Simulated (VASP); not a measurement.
# Bands of InSe along high-symmetry lines, by element

InSe (space group R3m, No. 160), a = 4.000 Å and c = 25.320 Å. Calculated in VASP with the TPSS functional (4 × 4 × 4 k-points). The size of the dots shows how much of each state lies on each element, as shares of the weight projected on atoms.

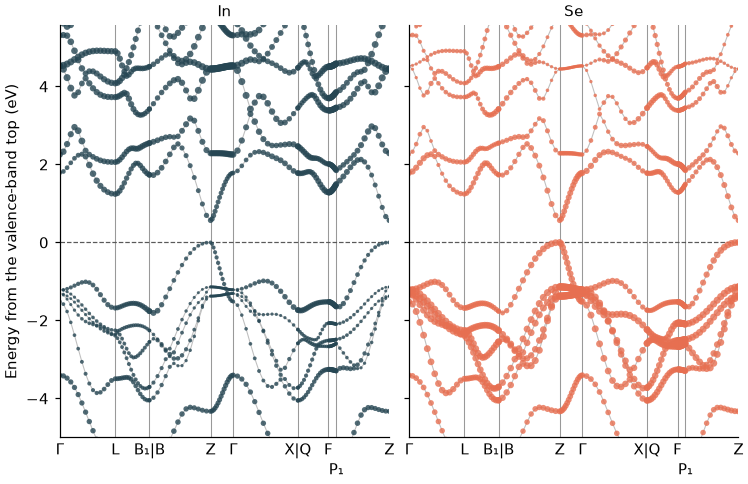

At the valence-band top, at Z, 76 % of the weight lies on Se and 24 % on In. At the conduction-band bottom, at Z, 51 % of the weight lies on Se and 49 % on In. Both band edges lie at Z on this path. The gap is 0.57 eV and direct on this path, to within 0.01 eV. The run leaves out spin–orbit coupling, which for In splits and shifts bands noticeably.

The run (VASP, SCF and bands, TPSS, InSe, 4 atoms, k-mesh 4×4×4, cutoff 400 eV) took 7.4 min on 8 MPI ranks of Intel Xeon 6975P-C (Granite Rapids), shared host.
